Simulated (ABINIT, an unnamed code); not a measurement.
# AgBr (Bromargyrite): G0W0 with ABINIT, start to end

How does a plane-wave GW calculation on AgBr (Bromargyrite) run from the first input to the gap?

Program: ABINIT 10.8.3. Level of theory: PBE and many-body steps on it, plane waves. Results are calculated unless marked as measured.

### 1. The structure

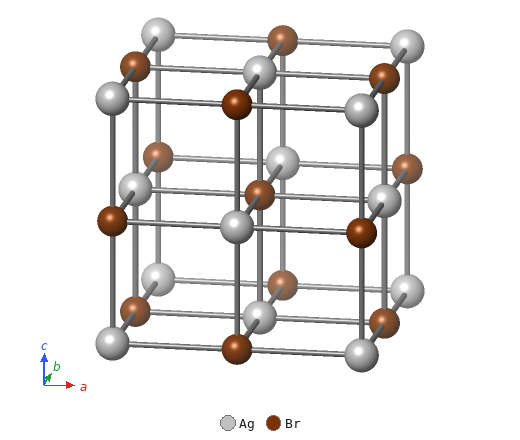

The cell as given, slightly off an axis (silver light grey, bromine brown). This picture shows the conventional cell, with its axes. Some periodic images of atoms are drawn too.

The cell and positions come from the Crystallography Open Database and are kept as given unless a step says otherwise.

### 2. Ground state

This step: ABINIT 10.8.3; DFT, PBE, plane waves, norm-conserving pseudopotentials.

The ground-state density comes first.

run.abi reads:

```
acell 3*1.0 Angstrom
rprim 
  0.000000000000 2.887250000000 2.887250000000
  2.887250000000 0.000000000000 2.887250000000
  2.887250000000 2.887250000000 0.000000000000
ntypat 2
znucl 47 35
natom 2
typat 1 2
xred 
  0.000000000000 0.000000000000 0.000000000000
  0.500000000000 0.500000000000 0.500000000000
pp_dirpath "pseudos"
pseudos "Ag.upf, Br.upf"
ecut 37
ngkpt 6 6 6
nshiftk 1
shiftk 0 0 0
kptopt 1
chksymbreak 0
nband 18
occopt 1
tolvrs 1e-10
nstep 60
prtwf 0
optforces 0
optstress 0
indata_prefix "in"
outdata_prefix "out"
tmpdata_prefix "tmp"
```

Command:

```
$ OMP_NUM_THREADS=1 mpirun -n 8 abinit run.abi > log
```

Numbers of over 12 decimals in the logs are rounded to 6 here.

Log:

```text
.Version 10.8.3 of ABINIT. v10.8.2 released Aug 2026.

 Symmetries : space group Fm -3 m (#225); Bravais cF (face-center cubic)
================================================================================
 Values of the parameters that define the memory need of the present run
     intxc =       0    ionmov =       0      iscf =       7    lmnmax =       6
     lnmax =       6     mgfft =      45  mpssoang =       3    mqgrid =    3001
     natom =       2  nloc_mem =       1    nspden =       1   nspinor =       1
    nsppol =       1      nsym =      48    n1xccc =    2501    ntypat =       2
    occopt =       1   xclevel =       2
-    mband =          18        mffmem =           1         mkmem =           2
       mpw =        3515          nfft =       91125          nkpt =          16
================================================================================
  Rough estimation (10% accuracy) of disk space for files :
================================================================================

--------------------------------------------------------------------------------
------------- Echo of variables that govern the present computation ------------
--------------------------------------------------------------------------------
 -outvars: echo values of preprocessed input variables --------
            acell      1.8897261259E+00  1.8897261259E+00  1.8897261259E+00 Bohr

      chksymbreak           0
             ecut      3.70000000E+01 Hartree
-          fftalg         312

              ixc     -101130
              kpt      0.00000000E+00  0.00000000E+00  0.00000000E+00
                       1.66666667E-01  0.00000000E+00  0.00000000E+00
                       3.33333333E-01  0.00000000E+00  0.00000000E+00
                       5.00000000E-01  0.00000000E+00  0.00000000E+00
                       1.66666667E-01  1.66666667E-01  0.00000000E+00
                       3.33333333E-01  1.66666667E-01  0.00000000E+00
                       5.00000000E-01  1.66666667E-01  0.00000000E+00
                      -3.33333333E-01  1.66666667E-01  0.00000000E+00
                      -1.66666667E-01  1.66666667E-01  0.00000000E+00
   [... 5 further rows ...]
                      -3.33333333E-01  3.33333333E-01  1.66666667E-01
                      -3.33333333E-01  5.00000000E-01  1.66666667E-01
         kptrlatt        6    0    0      0    6    0      0    0    6
          kptrlen      4.62966435E+01
P           mkmem           2
            natom           2
            nband          18
            ngfft          45      45      45
             nkpt          16
            nstep          60
             nsym          48
           ntypat           2
              occ      2.000000  2.000000  2.000000  2.000000  2.000000  2.000000
                       2.000000  2.000000  2.000000  2.000000  2.000000  2.000000
                       2.000000  0.000000  0.000000  0.000000  0.000000  0.000000
        optforces           0
        optstress           0
            prtwf           0
            rprim      0.0000000000E+00  2.8872500000E+00  2.8872500000E+00
[...]
spgroup         225

           tolvrs      1.00000000E-10

             xred      0.0000000000E+00  0.0000000000E+00  0.0000000000E+00
[...]
znucl       47.00000   35.00000

================================================================================

 chkinp: Checking input parameters for consistency.

================================================================================
== DATASET  1 ==================================================================
-   mpi_nproc: 8, omp_nthreads: 1 (-1 if OMP is not activated)

--- !DatasetInfo
iteration_state: {dtset: 1, }
dimensions: {natom: 2, nkpt: 16, mband: 18, nsppol: 1, nspinor: 1, nspden: 1, mpw: 3515, }
cutoff_energies: {ecut:  37.0, pawecutdg:  -1.0, }
electrons: {nelect:   2.60000000E+01, charge:   0.00000000E+00, occopt:   1.00000000E+00, tsmear:   1.00000000E-02, }

 Real(R)+Recip(G) space primitive vectors, cartesian coordinates (Bohr,Bohr^-1):
 R(1)=  0.0000000  5.4561118  5.4561118  G(1)= -0.0916404  0.0916404  0.0916404
 R(2)=  5.4561118  0.0000000  5.4561118  G(2)=  0.0916404 -0.0916404  0.0916404
 R(3)=  5.4561118  5.4561118  0.0000000  G(3)=  0.0916404  0.0916404 -0.0916404
 Unit cell volume ucvol=  3.2484768E+02 bohr^3
 Angles (23,13,12)=  6.00000000E+01  6.00000000E+01  6.00000000E+01 degrees

 getcut: wavevector=  0.0000  0.0000  0.0000  ngfft=  45  45  45
         ecut(hartree)=     37.000   => boxcut(ratio)=   2.08252

--- Pseudopotential description ------------------------------------------------
- Ag Generated using ONCVPSP code by D. R. Hamann
- 47.00000  19.00000  171031                  znucl, zion, pspdat
12 -101130 2 -1 1538                          pspcod,pspxc,lmax,lloc,mmax
     nproj     2     2     2
  pspatm : epsatm=   27.55768671
         --- l  ekb(1:nproj) -->
[...]
pspatm: atomic psp has been read  and splines computed

- Br Generated using ONCVPSP code by D. R. Hamann
- 35.00000   7.00000  171031                  znucl, zion, pspdat
12 -101130 2 -1 1098                          pspcod,pspxc,lmax,lloc,mmax
     nproj     2     2     2
  pspatm : epsatm=   11.64859065
         --- l  ekb(1:nproj) -->
[...]
2    2.589748    0.385882
 pspatm: atomic psp has been read  and splines computed

   1.01936321E+03                                ecore*ucvol(ha*bohr**3)
--------------------------------------------------------------------------------

_setup2: Arith. and geom. avg. npw (full set) are    3492.727    3492.710

================================================================================

--- !BeginCycle
iteration_state: {dtset: 1, }
solver: {iscf: 7, nstep: 60, nline: 4, wfoptalg: 0, }
tolerances: {tolvrs: 1.00E-10, }

     iter   Etot(hartree)      deltaE(h)  residm     vres2
 ETOT  1  -170.55367081920    -1.706E+02 2.277E-01 8.928E+01
 ETOT  2  -170.77179972359    -2.181E-01 5.234E-02 2.577E+01
 ETOT  3  -170.77456752245    -2.768E-03 9.878E-03 8.805E-01
 ETOT  4  -170.77474853044    -1.810E-04 2.697E-04 1.035E-01
 ETOT  5  -170.77475412196    -5.592E-06 2.135E-04 3.543E-03
 ETOT  6  -170.77475429011    -1.681E-07 1.401E-04 5.676E-04
 ETOT  7  -170.77475433908    -4.897E-08 1.123E-04 8.952E-07
 ETOT  8  -170.77475433915    -7.617E-11 6.452E-05 1.690E-08
 ETOT  9  -170.77475433914     1.262E-11 5.126E-05 9.343E-11

 At SCF step    9       vres2   =  9.34E-11 < tolvrs=  1.00E-10 =>converged.

--- !ResultsGS
iteration_state: {dtset: 1, }
comment   : Summary of ground state results
lattice_vectors:
- [  0.0000000,   5.4561118,   5.4561118, ]
- [  5.4561118,   0.0000000,   5.4561118, ]
- [  5.4561118,   5.4561118,   0.0000000, ]
lattice_lengths: [   7.71611,    7.71611,    7.71611, ]
lattice_angles: [ 60.000,  60.000,  60.000, ] # degrees, (23, 13, 12)
lattice_volume:   3.2484768E+02
convergence: {deltae:  1.262E-11, res2:  9.343E-11, residm:  5.126E-05, diffor:  0.000E+00, }
etotal    :  -1.70774754E+02
entropy   :   0.00000000E+00
fermie    :   1.71325998E-01
cartesian_stress_tensor: null
pressure_GPa: null
xred      :
- [  0.0000E+00,   0.0000E+00,   0.0000E+00, Ag]
- [  5.0000E-01,   5.0000E-01,   5.0000E-01, Br]
cartesian_forces: null
force_length_stats: {min: null, max: null, mean: null, }

 Integrated electronic density in atomic spheres:
 ------------------------------------------------
 Atom  Sphere_radius  Integrated_density
    1        2.00000         16.40320830
    2        2.00000          4.19234767
================================================================================

 ----iterations are completed or convergence reached----

 Mean square residual over all n,k,spin=   17.826E-08; max=  51.263E-06
 reduced coordinates (array xred) for    2 atoms
       0.000000000000      0.000000000000      0.000000000000
       0.500000000000      0.500000000000      0.500000000000
 rms dE/dt=  0.0000E+00; max dE/dt=  0.0000E+00; dE/dt below (all hartree)
    1       0.000000000000      0.000000000000      0.000000000000
    2       0.000000000000      0.000000000000      0.000000000000

 cartesian coordinates (angstrom) at end:
    1      0.000000     0.000000     0.000000
    2      2.887250     2.887250     2.887250
 length scales=  1.889726125908  1.889726125908  1.889726125908 bohr
              =  1.000000000000  1.000000000000  1.000000000000 angstroms
 prteigrs : about to open file out_EIG
 Fermi (or HOMO) energy (hartree) =   0.17133   Average Vxc (hartree)=  -0.36970
 Eigenvalues (hartree) for nkpt=  16  k points:
 kpt#   1, nband= 18, wtk=  0.00463, kpt=  0.0000  0.0000  0.0000 (reduced coord)
  -3.13926   -1.79869   -1.79869   -1.79869   -0.37877    0.07132    0.07132    0.07132
   0.07133    0.07133    0.10269    0.10269    0.10269    0.19618    0.53633    0.53633
   0.53633    0.58355
 prteigrs : prtvol=0 or 1, do not print more k-points.

--- !EnergyTerms
iteration_state     : {dtset: 1, }
comment             : Components of total free energy in Hartree
kinetic             :  5.76890731150913E+01
hartree             :  5.25853306808621E+01
xc                  : -2.83645811271827E+01
Ewald energy        : -9.94143125350049E+01
psp_core            :  3.13797289705744E+00
local_psp           : -1.56571385305270E+02
non_local_psp       :  1.63147935305957E-01
total_energy        : -1.70774754339141E+02
total_energy_eV     : -4.64701780138489E+03
band_energy         : -1.66197525756750E+01

== END DATASET(S) ==============================================================
================================================================================

 -outvars: echo values of variables after computation  --------
           etotal     -1.7077475434E+02
            nband          18
             nkpt          16
          spgroup         225
 [... the other variables as echoed above ...]

 Calculation completed.
```

Elapsed: 6.1 s, on 8 MPI ranks of Arm Neoverse V2, shared host; peak memory 0.61 GiB; 48 s of CPU time.

Numbers from this step:

```
total energy               : -4647.0178 eV
gap                        : 0.6762 eV
k of the valence top       : 0.5, 0, 0
k of the conduction bottom : 0, 0, 0
least direct gap           : 2.544 eV
```

The gap is indirect, with the least direct gap 1.87 eV higher.

### 3. Bands along the symmetry lines

The cheap functional maps the bands first; the places of the edges decide which points the dearer methods must see.

run.abi reads:

```
acell 3*1.0 Angstrom
rprim 
  0.000000000000 2.887250000000 2.887250000000
  2.887250000000 0.000000000000 2.887250000000
  2.887250000000 2.887250000000 0.000000000000
ntypat 2
znucl 47 35
natom 2
typat 1 2
xred 
  0.000000000000 0.000000000000 0.000000000000
  0.500000000000 0.500000000000 0.500000000000
pp_dirpath "pseudos"
pseudos "Ag.upf, Br.upf"
ecut 37
iscf -2
irdden 1
kptopt 0
nkpt 50
kpt 
  0.00000000 0.00000000 0.00000000
  0.06250000 0.00000000 0.06250000
  0.12500000 0.00000000 0.12500000
  0.18750000 0.00000000 0.18750000
  0.25000000 0.00000000 0.25000000
  0.31250000 0.00000000 0.31250000
  0.37500000 0.00000000 0.37500000
  0.43750000 0.00000000 0.43750000
  0.50000000 0.00000000 0.50000000
  0.51562500 0.03125000 0.51562500
  0.53125000 0.06250000 0.53125000
  0.54687500 0.09375000 0.54687500
  0.56250000 0.12500000 0.56250000
  0.57812500 0.15625000 0.57812500
  0.59375000 0.18750000 0.59375000
  0.60937500 0.21875000 0.60937500
  0.62500000 0.25000000 0.62500000
  0.37500000 0.37500000 0.75000000
  0.32812500 0.32812500 0.65625000
  0.28125000 0.28125000 0.56250000
  0.23437500 0.23437500 0.46875000
  0.18750000 0.18750000 0.37500000
  0.14062500 0.14062500 0.28125000
  0.09375000 0.09375000 0.18750000
  0.04687500 0.04687500 0.09375000
  0.00000000 0.00000000 0.00000000
  0.06250000 0.06250000 0.06250000
  0.12500000 0.12500000 0.12500000
  0.18750000 0.18750000 0.18750000
  0.25000000 0.25000000 0.25000000
  0.31250000 0.31250000 0.31250000
  0.37500000 0.37500000 0.37500000
  0.43750000 0.43750000 0.43750000
  0.50000000 0.50000000 0.50000000
  0.50000000 0.46875000 0.53125000
  0.50000000 0.43750000 0.56250000
  0.50000000 0.40625000 0.59375000
  0.50000000 0.37500000 0.62500000
  0.50000000 0.34375000 0.65625000
  0.50000000 0.31250000 0.68750000
  0.50000000 0.28125000 0.71875000
  0.50000000 0.25000000 0.75000000
  0.50000000 0.21875000 0.71875000
  0.50000000 0.18750000 0.68750000
  0.50000000 0.15625000 0.65625000
  0.50000000 0.12500000 0.62500000
  0.50000000 0.09375000 0.59375000
  0.50000000 0.06250000 0.56250000
  0.50000000 0.03125000 0.53125000
  0.50000000 0.00000000 0.50000000
istwfk *1
nband 20
nbdbuf 2
tolwfr 1e-08
nstep 40
prtwf 0
prtvol 0
indata_prefix "in"
outdata_prefix "out"
tmpdata_prefix "tmp"
```

Log:

```text
.Version 10.8.3 of ABINIT. v10.8.2 released Aug 2026.

 Symmetries : space group Fm -3 m (#225); Bravais cF (face-center cubic)
[... echo of the input left out ...]
== DATASET  1 ==================================================================
-   mpi_nproc: 8, omp_nthreads: 1 (-1 if OMP is not activated)

--- !DatasetInfo
iteration_state: {dtset: 1, }
dimensions: {natom: 2, nkpt: 50, mband: 20, nsppol: 1, nspinor: 1, nspden: 1, mpw: 3523, }
cutoff_energies: {ecut:  37.0, pawecutdg:  -1.0, }
electrons: {nelect:   2.60000000E+01, charge:   0.00000000E+00, occopt:   1.00000000E+00, tsmear:   1.00000000E-02, }

 Real(R)+Recip(G) space primitive vectors, cartesian coordinates (Bohr,Bohr^-1):
 R(1)=  0.0000000  5.4561118  5.4561118  G(1)= -0.0916404  0.0916404  0.0916404
 R(2)=  5.4561118  0.0000000  5.4561118  G(2)=  0.0916404 -0.0916404  0.0916404
 R(3)=  5.4561118  5.4561118  0.0000000  G(3)=  0.0916404  0.0916404 -0.0916404
 Unit cell volume ucvol=  3.2484768E+02 bohr^3
 Angles (23,13,12)=  6.00000000E+01  6.00000000E+01  6.00000000E+01 degrees

 getcut: wavevector=  0.0000  0.0000  0.0000  ngfft=  45  45  45
         ecut(hartree)=     37.000   => boxcut(ratio)=   2.08252

--- Pseudopotential description ------------------------------------------------
- Ag Generated using ONCVPSP code by D. R. Hamann
- 47.00000  19.00000  171031                  znucl, zion, pspdat
12 -101130 2 -1 1538                          pspcod,pspxc,lmax,lloc,mmax
     nproj     2     2     2
  pspatm : epsatm=   27.55768671
         --- l  ekb(1:nproj) -->
             0    9.557566   -0.414742
             1    3.443234   -0.133519
             2   -1.597169   -0.391124
 pspatm: atomic psp has been read  and splines computed

- Br Generated using ONCVPSP code by D. R. Hamann
- 35.00000   7.00000  171031                  znucl, zion, pspdat
12 -101130 2 -1 1098                          pspcod,pspxc,lmax,lloc,mmax
     nproj     2     2     2
  pspatm : epsatm=   11.64859065
         --- l  ekb(1:nproj) -->
[...]
pspatm: atomic psp has been read  and splines computed

--------------------------------------------------------------------------------

================================================================================
 prteigrs : about to open file out_EIG
 Non-SCF case, kpt    1 (  0.00000  0.00000  0.00000), residuals and eigenvalues=
  2.55E-09  1.16E-09  1.69E-09  6.89E-09  1.71E-09  2.91E-09  9.78E-09  9.93E-09
  5.41E-09  7.74E-09  4.62E-09  8.12E-09  6.66E-09  7.12E-10  4.94E-09  7.58E-09
  2.75E-09  7.04E-09  8.50E-09  2.22E-09
 -3.1393E+00 -1.7987E+00 -1.7987E+00 -1.7987E+00 -3.7877E-01  7.1318E-02
  7.1318E-02  7.1318E-02  7.1331E-02  7.1331E-02  1.0269E-01  1.0269E-01
  1.0269E-01  1.9618E-01  5.3632E-01  5.3632E-01  5.3632E-01  5.8355E-01
  6.0253E-01  6.0253E-01
 Non-SCF case, kpt    2 (  0.06250  0.00000  0.06250), residuals and eigenvalues=
[...]
6.0453E-01  6.1555E-01
 Non-SCF case, kpt    3 (  0.12500  0.00000  0.12500), residuals and eigenvalues=
[...]
7.86E-09  6.35E-09  4.00E-06  4.30E-05
[...]
6.4412E-01  6.4481E-01
[...]
Non-SCF case, kpt   49 (  0.50000  0.03125  0.53125), residuals and eigenvalues=
[...]
7.1649E-01  7.2088E-01
 Non-SCF case, kpt   50 (  0.50000  0.00000  0.50000), residuals and eigenvalues=
[...]
6.1753E-02  7.0441E-02  7.0441E-02  7.6982E-02  8.5740E-02  8.5740E-02
  8.9025E-02  2.3161E-01  4.3198E-01  5.0194E-01  5.7441E-01  5.7441E-01
  7.1947E-01  7.1977E-01

--- !ResultsGS
iteration_state: {dtset: 1, }
comment   : Summary of ground state results
lattice_vectors:
- [  0.0000000,   5.4561118,   5.4561118, ]
- [  5.4561118,   0.0000000,   5.4561118, ]
- [  5.4561118,   5.4561118,   0.0000000, ]
lattice_lengths: [   7.71611,    7.71611,    7.71611, ]
lattice_angles: [ 60.000,  60.000,  60.000, ] # degrees, (23, 13, 12)
lattice_volume:   3.2484768E+02
convergence: {deltae:  0.000E+00, res2:  0.000E+00, residm:  9.983E-09, diffor:  0.000E+00, }
etotal    :  -1.70774754E+02
entropy   :   0.00000000E+00
fermie    :   1.71325998E-01
cartesian_stress_tensor: null
pressure_GPa: null
xred      :
- [  0.0000E+00,   0.0000E+00,   0.0000E+00, Ag]
- [  5.0000E-01,   5.0000E-01,   5.0000E-01, Br]
cartesian_forces: null
force_length_stats: {min: null, max: null, mean: null, }

 Integrated electronic density in atomic spheres:
 ------------------------------------------------
 Atom  Sphere_radius  Integrated_density
[...]
================================================================================

 ----iterations are completed or convergence reached----

 Mean square residual over all n,k,spin=   45.901E-10; max=  99.828E-10
 reduced coordinates (array xred) for    2 atoms
       0.000000000000      0.000000000000      0.000000000000
       0.500000000000      0.500000000000      0.500000000000

 cartesian coordinates (angstrom) at end:
[...]
length scales=  1.889726125908  1.889726125908  1.889726125908 bohr
              =  1.000000000000  1.000000000000  1.000000000000 angstroms
 prteigrs : about to open file out_EIG
 Eigenvalues (hartree) for nkpt=  50  k points:
 kpt#   1, nband= 20, wtk=  1.00000, kpt=  0.0000  0.0000  0.0000 (reduced coord)
[...]
kpt#   2, nband= 20, wtk=  1.00000, kpt=  0.0625  0.0000  0.0625 (reduced coord)
[...]
kpt#   3, nband= 20, wtk=  1.00000, kpt=  0.1250  0.0000  0.1250 (reduced coord)
[...]
kpt#  49, nband= 20, wtk=  1.00000, kpt=  0.5000  0.0313  0.5313 (reduced coord)
[...]
0.56817    0.57582    0.71649    0.72088
 kpt#  50, nband= 20, wtk=  1.00000, kpt=  0.5000  0.0000  0.5000 (reduced coord)
  -3.13926   -1.79875   -1.79872   -1.79872   -0.36207    0.01888    0.06175    0.07044
   0.07044    0.07698    0.08574    0.08574    0.08902    0.23161    0.43198    0.50194
   0.57441    0.57441    0.71947    0.71977

== END DATASET(S) ==============================================================
================================================================================

 -outvars: echo values of variables after computation  --------
            nband          20
             nkpt          50
          spgroup         225
 [... the other variables as echoed above ...]

 Calculation completed.
```

Wall time 8.9 s (8 MPI ranks); peak memory 0.54 GiB; 70 s of CPU time.

This step gave:

- gap: 0.6762 eV
- k of the valence top: 0.5, 0.5, 0.5
- k of the conduction bottom: 0, 0, 0
- least direct gap: 2.544 eV

The gap is 0.676 eV, as in the run before at this level.

Electronic bands along the path, in eV, zero at the top of the highest filled band:

```csv
point,band 10,band 11,band 12,band 13,band 14,band 15,band 16,band 17
Γ,-2.72,-1.87,-1.87,-1.87,0.68,9.93,9.93,9.93
X,-2.57,-2.33,-2.33,-2.24,1.64,7.09,9.00,10.97
U,-2.38,-2.16,-1.97,-1.17,2.98,6.84,8.21,9.15
jump to K,-2.38,-2.16,-1.97,-1.17,2.98,6.84,8.21,9.15
Γ,-2.72,-1.87,-1.87,-1.87,0.68,9.93,9.93,9.93
L,-2.43,-2.10,0.00,0.00,3.79,6.49,6.81,6.81
W,-2.32,-2.23,-2.23,-1.48,3.76,7.15,7.68,7.68
X,-2.57,-2.33,-2.33,-2.24,1.64,7.09,9.00,10.97
```

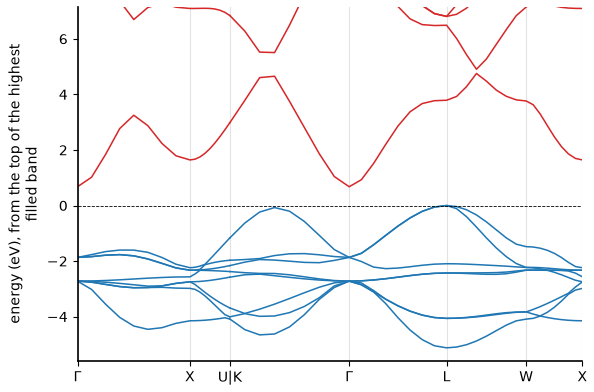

Electronic bands along the path; lines of filled and empty bands in two colours.

[end of part 1 of 2]

[Paths, hosts, dates, memory and timing lines, banners, echoed tables and standing remarks are left out of the program output.]

[Logs are printed without paths, hosts, clocks, repeated set-up lines and the standing remarks that a program may print on its own settings, such as how far it seeks lower states.]

[Runs of the session that timed out or met a known fault of the program may be left out.]

[Hosts, paths, dates, database ids (printed as entryN), source tags and the programs' standing remarks are cut or masked in the printed files.]

[G0W0 gaps are taken among the corrected bands and points alone; a level outside them can change the order at an edge.]

[Where the unnamed code stands beside ABINIT at settings called matched, ABINIT's density can come from a denser mesh and the files from another edition; pairs whose starting gaps differed by over 0.03 eV were left out, so agreement reads better than it is.]
